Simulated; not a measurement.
# Cost against accuracy in the optics of KF (Carobbiite)

Settings are changed, step by step, from a base run on KF (Carobbiite).

Calculated with an electronic-structure code; DFT, PBE, plane-wave PAW, default files, scalar-relativistic, independent-particle optical response without local fields.

In doubt: masses and optical values from hybrid runs of this build are listed as unsure, which bears on optical spectra.

### 1. The structure

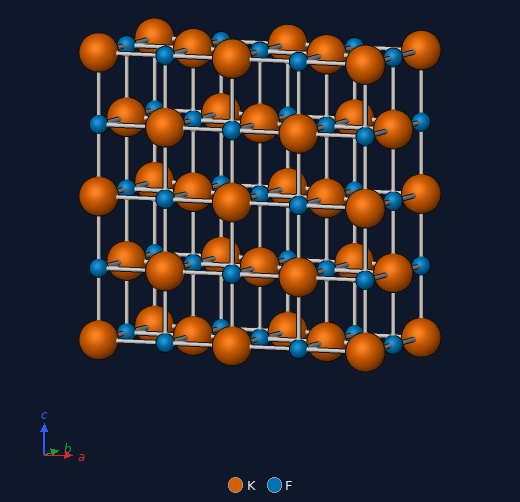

The cell as given, slightly off an axis (potassium orange, fluorine blue). 2×1×2 cells are drawn. This picture shows the conventional cell, with its axes. Some periodic images of atoms are drawn too.

### 2. Spectrum

With the density converged, the vertical transitions are summed over the zone.

Input file input.yaml:

```yaml
crystal:
  lattice:
    - [0.0, 2.67185, 2.67185]
    - [2.67185, 0.0, 2.67185]
    - [2.67185, 2.67185, 0.0]
  atoms:
    - { symbol: K, position: [0.0, 0.0, 0.0] }
    - { symbol: F, position: [0.5, 0.5, 0.5] }
kpoints:
  mp_grid: { grid: [7, 7, 7] }
scf:
  occupations: { method: fixed }
hamiltonian:
  xc: pbe
  pseudopotentials: { kind: paw }
output:
  optics:
    e_range: [0, 20]
    de: 0.05
    sigma: 0.1
    nscf_kmesh: { grid: [8, 8, 8] }
    bands: { spectra_wanted_up_to: 20 }
```

On the command line:

```sh
$ dft run input.yaml --threads 4 --pin off --max-ram 8192MiB --backend cpu --events-out ev --progress --plain --runs-dir out
```

Numbers of over 12 decimals in the logs are rounded to 6 here.

Log:

```text
[...]
Crystal: 2 atoms, lattice volume = 38.148 Å³
Basis set: ecut = 420 eV, 725 PW (Γ)
Bands: 12, of which v1, the nominal top of the filled ones, is band 8 counted from 1 (7 counted from 0)
[...]
Space group: Fm-3m (ITA 225), of the structure as read, at distance tolerance 3.4e-5 Å
k-points: 20 of 343
[...]
preconditioner: auto → none  [insulator: Δε(μ)=6.179 eV  Ē_g=17.603 eV  n_scr=14 (ndim 8)  ℏωp=22.5 eV  f_vac=0.122  ε∞_Penn≈2.6]
[...]
SCF 1 converged in 9 iterations: F = -2348.796072 eV  dr2 = 8.06e-12
[...]
SCF converged after 9 iterations
Free energy (F): -2348.796072 eV
[...]
Fermi energy:    1.461647 eV
[...]
(head of the table of spectra)
# eps_inf(xx yy zz) = 2.105341 2.105341 2.105341
# eps_inf_bands = all
# eps_inf_summed_bands(xx yy zz) = 2.052474 2.052474 2.052474
# eps_inf_completed(xx yy zz) = 2.105341 2.105341 2.105341
# k_sum = mesh_cells
# eps2_relative_error = 0.0010
# eps_inf_relative_error = 0.0043
# f_sum_n_eff(xx yy zz) = 9.090788 9.090788 9.090788 of n_electrons = 16.000000
# f_sum_n_eff_momentum_only(xx yy zz) = 9.217629 9.217629 9.217629
# n_bands = 25
# n_bands_set_by = photon_energy
# valid_up_to_ev = 28.126792
# evaluated_top_ev = 60.150000
# all_electron_strengths = true
# band_completion = completed
# lanczos_steps = 7
# wanted_up_to_ev = 20.000000
# change_inside_cells = 0.0002 (estimated)
```

Wall time 2.4 s (4 threads of Intel Xeon Platinum 8375C at 2.90GHz (Ice Lake), shared host); peak memory 0.57 GiB.

Read-outs, printed or worked out from the files:

```
electronic dielectric constant ε∞, mean over x, y and z (by symmetry where fewer were run) : 2.105
absorption onset, first axis (α over 10⁴ cm⁻¹, or the direct gap if that lies higher)      : 6.181 eV
main peak of Im epsilon, first axis                                                        : 18.78 eV
least direct gap on the mesh                                                               : 6.181 eV
bands summed                                                                               : 25
spectra valid up to                                                                        : 28.13 eV
program's estimate of the k-sum error in Im epsilon                                        : 0.1 %
electrons in the f-sum                                                                     : 9.091
```

The Im ε, any direction has structure finer than the step of the table below, so its rows give means over 1 eV, whole bins alone (the curve runs from 0 to 20 eV). Peaks (eV: height): 10.4: 2.06, 11.8: 1.67, 13.6: 1.42, 15.1: 1.10, 15.9: 0.826, 18.8: 3.30.

Table of Im ε, any direction by photon energy; means over each step:

```
photon energy (eV)  Im ε, any direction
                 5                    0
                 6               0.0622
                 7                0.405
                 8                0.603
                 9                 1.14
                10                 1.66
                11                0.845
                12                 1.16
                13                 1.03
                14                0.740
                15                0.529
                16                0.671
                17                0.416
                18                 1.19
                19                 2.63
```

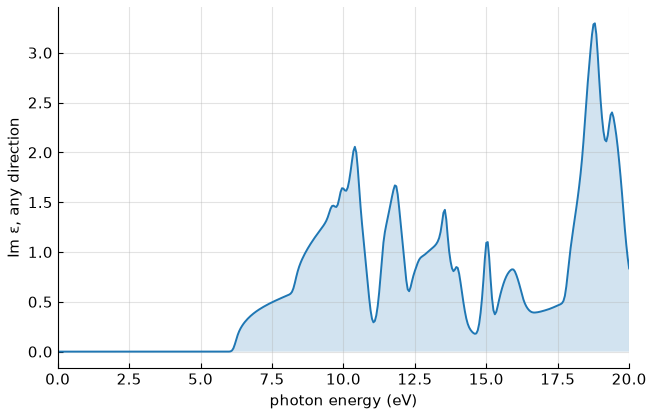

Im ε, any direction against photon energy.

### 3. Base functional on a coarse mesh, 7×7×7

To tell the functional's effect from that of the sum over k, the base functional is repeated as a sum at the points of a coarse mesh.

input.yaml, the sections that differ from step 2:

```yaml
kpoints:
  mp_grid: { grid: [6, 6, 6] }
scf:
  occupations: { method: fixed }
  n_extra_bands: 12
output:
  optics:
    e_range: [0, 12]
    de: 0.05
    sigma: 0.2
    nscf_kmesh: { grid: [7, 7, 7] }
    kdotp_interpolation: "off"
    bands: scf
# crystal, hamiltonian: as in step 2
```

Log:

```text
[...]
Crystal: 2 atoms, lattice volume = 38.148 Å³
Basis set: ecut = 420 eV, 725 PW (Γ)
Bands: 20, of which v1, the nominal top of the filled ones, is band 8 counted from 1 (7 counted from 0)
[...]
k-points: 16 of 216
[...]
SCF 1 converged in 10 iterations: F = -2348.796129 eV  dr2 = 8.98e-14
[...]
SCF converged after 10 iterations
Free energy (F): -2348.796129 eV
[...]
Fermi energy:    1.461666 eV
[...]
(head of the table of spectra)
# eps_inf(xx yy zz) = 2.018151 2.018151 2.018151
# eps_inf_bands = summed_by_request
# eps_inf_summed_bands(xx yy zz) = 2.018151 2.018151 2.018151
# k_sum = mesh_points (output.optics.kdotp_interpolation: off)
# eps_inf_relative_error = 0.0065
# f_sum_n_eff(xx yy zz) = 8.245495 8.245495 8.245495 of n_electrons = 16.000000
# f_sum_n_eff_momentum_only(xx yy zz) = 8.603129 8.603129 8.603129
# n_bands = 20
# valid_up_to_ev = 23.159018
# evaluated_top_ev = 53.350000
# all_electron_strengths = true
```

Wall time 0.99 s (4 threads); peak memory 0.32 GiB.

Numbers from this step:

| Quantity | Value |
| --- | --- |
| electronic dielectric constant ε∞, mean over x, y and z (by symmetry where fewer were run) | 2.018 |
| bands summed | 20 |
| spectra valid up to | 23.16 eV |
| electrons in the f-sum | 8.245 |

The sum runs over mesh points 0.29 Å⁻¹ apart with no interpolation, so peaks are partly noise of the mesh and static values carry its error.

The runs together. Table of Im ε by photon energy; read off at these points:

```
photon energy (eV)  base run  base functional on a coarse mesh, 7×7×7
               5.0         0                                        0
               6.0    3.6e-4                                   0.0465
               7.0     0.414                                    0.597
               8.0     0.560                                     1.05
               9.0      1.15                                     1.64
              10.0      1.64                                     1.93
              10.4      2.06                                     1.46
              11.0     0.329                                    0.362
              11.8      1.67                                     1.58
              12.0      1.30                                     1.18
              13.0      1.01                                        -
              13.6      1.33                                        -
              14.0     0.840                                        -
              15.0      1.09                                        -
              16.0     0.805                                        -
              17.0     0.409                                        -
              18.0      1.15                                        -
              18.8      3.30                                        -
              19.0      2.52                                        -
              19.4      2.40                                        -
              20.0     0.835                                        -
```

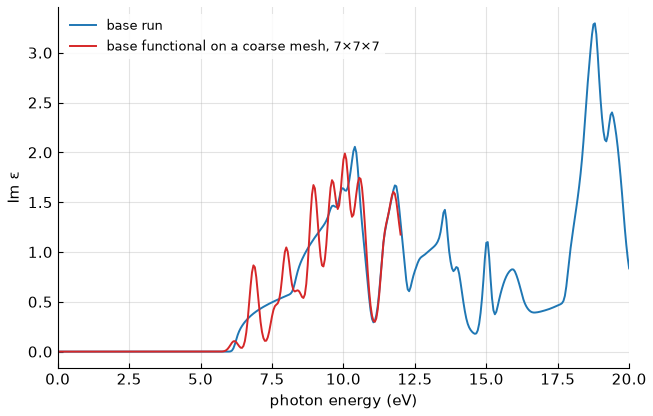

Im ε, plotted against photon energy.

ε∞ goes from 2.11 to 2.02 and the least direct gap stays at 6.18 eV, in 42 % of the base run's time. The lines are 0.2 eV wide here and 0.1 eV there, which moves peaks by itself. This run lacks the estimate for the higher bands; the summed bands alone gave 2.05 in the other.

### 4. Hybrid HSE06

A hybrid functional mixes in exact exchange, which opens the gap towards quasiparticle values at a higher cost.

This step: DFT, HSE06, plane-wave PAW, default files, scalar-relativistic, independent-particle optical response without local fields.

input.yaml, as its differences from that of step 3:

```diff
@@ -14,3 +14,3 @@
 hamiltonian:
-  xc: pbe
+  xc: hse06
   pseudopotentials: { kind: paw }
@@ -22,3 +22,2 @@
     nscf_kmesh: { grid: [7, 7, 7] }
-    kdotp_interpolation: "off"
     bands: scf
```

Log:

```text
[...]
Crystal: 2 atoms, lattice volume = 38.148 Å³
Basis set: ecut = 420 eV, 725 PW (Γ)
Bands: 20, of which v1, the nominal top of the filled ones, is band 8 counted from 1 (7 counted from 0)
[...]
k-points: 16 of 216
[...]
SCF 3 converged in 6 iterations: F = -2349.491944 eV  dr2 = 8.39e-14
[...]
SCF 4 converged in 2 iterations: F = -2349.491944 eV  dr2 = 3.07e-12
[...]
Free energy (F): -2349.491944 eV
[...]
Fermi energy:    -0.128540 eV
[...]
(head of the table of spectra)
# eps_inf(xx yy zz) = 1.815988 1.815988 1.815988
# eps_inf_bands = summed_by_request
# eps_inf_summed_bands(xx yy zz) = 1.815988 1.815988 1.815988
# k_sum = mesh_points (a hybrid's exchange is known at the k-points alone)
# f_sum_n_eff(xx yy zz) = 9.117411 9.117411 9.117411 of n_electrons = 16.000000
# f_sum_n_eff_momentum_only(xx yy zz) = 7.583126 7.583126 7.583126
# n_bands = 20
# valid_up_to_ev = 20.868893
# evaluated_top_ev = 57.200000
# all_electron_strengths = true
```

Elapsed: 2.6 min, on 4 threads; peak memory 0.98 GiB.

Numbers from this step:

| Item | Value |
| --- | --- |
| electronic dielectric constant ε∞, mean over x, y and z (by symmetry where fewer were run) | 1.816 |
| least direct gap on the mesh | 8.180 eV |
| spectra valid up to | 20.87 eV |
| electrons in the f-sum | 9.117 |

The sum runs over mesh points 0.29 Å⁻¹ apart with no interpolation, so peaks are partly noise of the mesh and static values carry its error.

The Im ε has structure finer than the step of the table below, so its rows give means over 0.5 eV, whole bins alone (the curve runs from 0 to 12 eV). Peaks (eV: height): yardstick 6.85: 0.866, 8.00: 1.05, 8.95: 1.67, 9.60: 1.72, 10.05: 1.99, 10.55: 1.74, 11.75: 1.60; hybrid HSE06 8.85: 0.687, 10.05: 0.867, 11.05: 1.38, 11.75: 1.41.

The runs together. The Im ε by photon energy; means over each step:

```
photon energy (eV)  yardstick  hybrid HSE06
               5.5     9.5e-5             0
               6.0     0.0513             0
               6.5      0.174             0
               7.0      0.530             0
               7.5      0.322        7.3e-5
               8.0      0.818        0.0387
               8.5      0.610         0.132
               9.0       1.31         0.430
               9.5       1.34         0.244
              10.0       1.69         0.665
              10.5       1.54         0.462
              11.0      0.556          1.06
              11.5       1.22         0.977
```

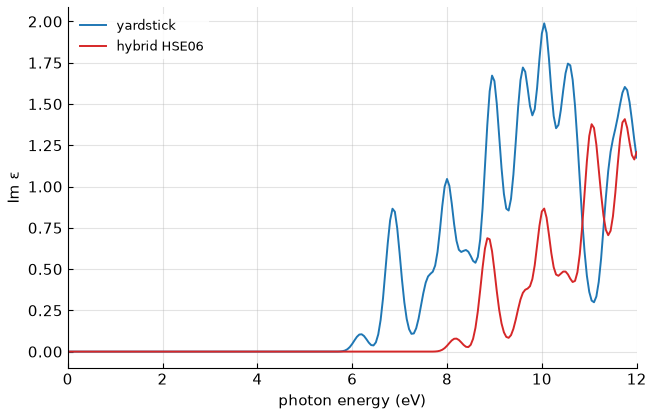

Im ε against photon energy.

Against “base functional on a coarse mesh, 7×7×7”: ε∞ goes from 2.02 to 1.82 and the least direct gap goes from 6.18 to 8.18 eV, at 158 times that run's time.

### 5. Functional LDA

Another local or semilocal functional on the same cell shows how much of the result is the choice of functional.

This step: DFT, LDA, plane-wave PAW, default files, scalar-relativistic, independent-particle optical response without local fields.

Input file input.yaml:

```yaml
crystal:
  lattice:
    - [0.0, 2.67185, 2.67185]
    - [2.67185, 0.0, 2.67185]
    - [2.67185, 2.67185, 0.0]
  atoms:
    - { symbol: K, position: [0.0, 0.0, 0.0] }
    - { symbol: F, position: [0.5, 0.5, 0.5] }
kpoints:
  mp_grid: { grid: [7, 7, 7] }
scf:
  occupations: { method: fixed }
hamiltonian:
  xc: lda
  pseudopotentials: { kind: paw }
output:
  optics:
    e_range: [0, 20]
    de: 0.05
    sigma: 0.1
    nscf_kmesh: { grid: [8, 8, 8] }
    bands: { spectra_wanted_up_to: 20 }
```

Log:

```text
[...]
Crystal: 2 atoms, lattice volume = 38.148 Å³
Basis set: ecut = 420 eV, 725 PW (Γ)
Bands: 12, of which v1, the nominal top of the filled ones, is band 8 counted from 1 (7 counted from 0)
[...]
k-points: 20 of 343
[...]
SCF 1 converged in 8 iterations: F = -2292.733311 eV  dr2 = 5.72e-13
[...]
SCF converged after 8 iterations
Free energy (F): -2292.733311 eV
[...]
Fermi energy:    1.008058 eV
[...]
(head of the table of spectra)
# eps_inf(xx yy zz) = 2.167016 2.167016 2.167016
# eps_inf_bands = all
# eps_inf_summed_bands(xx yy zz) = 2.116651 2.116651 2.116651
# eps_inf_completed(xx yy zz) = 2.167016 2.167016 2.167016
# k_sum = mesh_cells
# eps2_relative_error = 0.0010
# eps_inf_relative_error = 0.0042
# f_sum_n_eff(xx yy zz) = 9.176715 9.176715 9.176715 of n_electrons = 16.000000
# f_sum_n_eff_momentum_only(xx yy zz) = 9.342175 9.342175 9.342175
# n_bands = 26
# n_bands_set_by = photon_energy
# valid_up_to_ev = 28.078019
# evaluated_top_ev = 60.250000
# all_electron_strengths = true
# band_completion = completed
# lanczos_steps = 7
# wanted_up_to_ev = 20.000000
# change_inside_cells = 0.0003 (estimated)
```

It took 2.3 s on 4 threads; peak memory 0.57 GiB.

Numbers from this step:

```
electronic dielectric constant ε∞, mean over x, y and z (by symmetry where fewer were run) : 2.167
absorption onset, first axis (α over 10⁴ cm⁻¹, or the direct gap if that lies higher)      : 5.808 eV
main peak of Im epsilon, first axis                                                        : 18.25 eV
least direct gap on the mesh                                                               : 5.808 eV
bands summed                                                                               : 26
spectra valid up to                                                                        : 28.08 eV
electrons in the f-sum                                                                     : 9.177
```

The Im ε has structure finer than the step of the table below, so its rows give means over 1 eV, whole bins alone (the curve runs from 0 to 20 eV). Peaks (eV: height): base run 10.4: 2.06, 11.8: 1.67, 13.6: 1.42, 15.1: 1.10, 15.9: 0.826, 18.8: 3.30; functional LDA 10.2: 2.11, 11.7: 1.64, 13.5: 1.39, 14.8: 1.23, 15.7: 0.965, 18.2: 3.09.

The runs together. Im ε against photon energy; means over each step:

```
photon energy (eV)  base run  functional LDA
                 5         0               0
                 6    0.0622           0.204
                 7     0.405           0.506
                 8     0.603           0.785
                 9      1.14            1.33
                10      1.66            1.72
                11     0.845           0.691
                12      1.16            1.09
                13      1.03            1.06
                14     0.740           0.762
                15     0.529           0.767
                16     0.671           0.678
                17     0.416           0.579
                18      1.19            2.31
                19      2.63            1.96
```

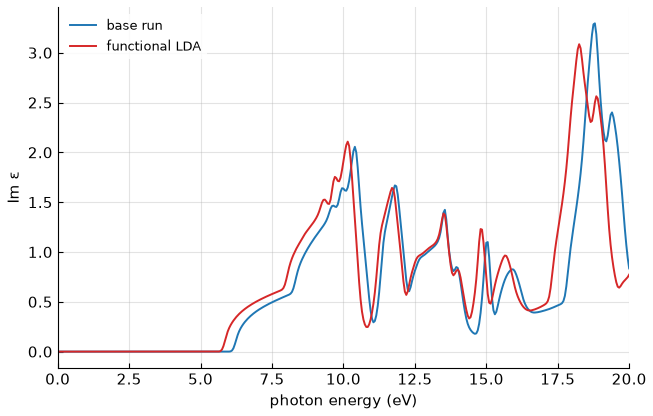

Im ε against photon energy.

ε∞ goes from 2.11 to 2.17, the least direct gap goes from 6.18 to 5.81 eV, the onset goes from 6.18 to 5.81 eV and the main peak goes from 18.8 to 18.3 eV, at about the same cost.

### 6. Functional r2SCAN

r2SCAN is a meta-GGA; through the kinetic-energy density it tends to open gaps somewhat over a GGA.

This step: DFT, r2SCAN, plane-wave PAW, default files, scalar-relativistic, independent-particle optical response without local fields.

input.yaml, as its differences from that of step 5:

```diff
@@ -13,3 +13,3 @@
 hamiltonian:
-  xc: lda
+  xc: r2scan
   pseudopotentials: { kind: paw }
```

Log:

```text
[...]
Crystal: 2 atoms, lattice volume = 38.148 Å³
Basis set: ecut = 500 eV, 941 PW (Γ), exchange–correlation on 120×120×120 points (64 copies of the dense FFT grid, shifted against one another)
Bands: 12, of which v1, the nominal top of the filled ones, is band 8 counted from 1 (7 counted from 0)
[...]
k-points: 20 of 343
[...]
SCF 1 converged in 8 iterations: F = -2355.190853 eV  dr2 = 1.07e-12
[...]
SCF converged after 8 iterations
Free energy (F): -2355.190853 eV
[...]
Fermi energy:    0.915813 eV
[...]
(head of the table of spectra)
# eps_inf(xx yy zz) = 2.009685 2.009685 2.009685
# eps_inf_bands = all
# eps_inf_summed_bands(xx yy zz) = 1.956397 1.956397 1.956397
# eps_inf_completed(xx yy zz) = 2.009685 2.009685 2.009685
# k_sum = mesh_cells
# eps2_relative_error = 0.0010
# eps_inf_relative_error = 0.0046
# f_sum_n_eff(xx yy zz) = 9.445876 9.445876 9.445876 of n_electrons = 16.000000
# f_sum_n_eff_momentum_only(xx yy zz) = 8.760417 8.760417 8.760417
# n_bands = 25
# n_bands_set_by = photon_energy
# valid_up_to_ev = 29.485182
# evaluated_top_ev = 62.650000
# all_electron_strengths = true
# band_completion = completed
# lanczos_steps = 7
# wanted_up_to_ev = 20.000000
# change_inside_cells = 0.0002 (estimated)
```

Run time: 3.9 s. Hardware: 4 threads; peak memory 0.68 GiB; 13 s of CPU time.

This step gave:

| Property | Result |
| --- | --- |
| electronic dielectric constant ε∞, mean over x, y and z (by symmetry where fewer were run) | 2.010 |
| absorption onset, first axis (α over 10⁴ cm⁻¹, or the direct gap if that lies higher) | 6.830 eV |
| main peak of Im epsilon, first axis | 19.53 eV |
| least direct gap on the mesh | 6.830 eV |
| bands summed | 25 |
| spectra valid up to | 29.49 eV |
| electrons in the f-sum | 9.446 |

[end of part 1 of 2]

[Logs are printed without paths, hosts, clocks, repeated set-up lines and the standing remarks that a program may print on its own settings, such as how far it seeks lower states.]

[Hosts, paths, dates, database ids (printed as entryN), source tags and the programs' standing remarks are cut or masked in the printed files.]
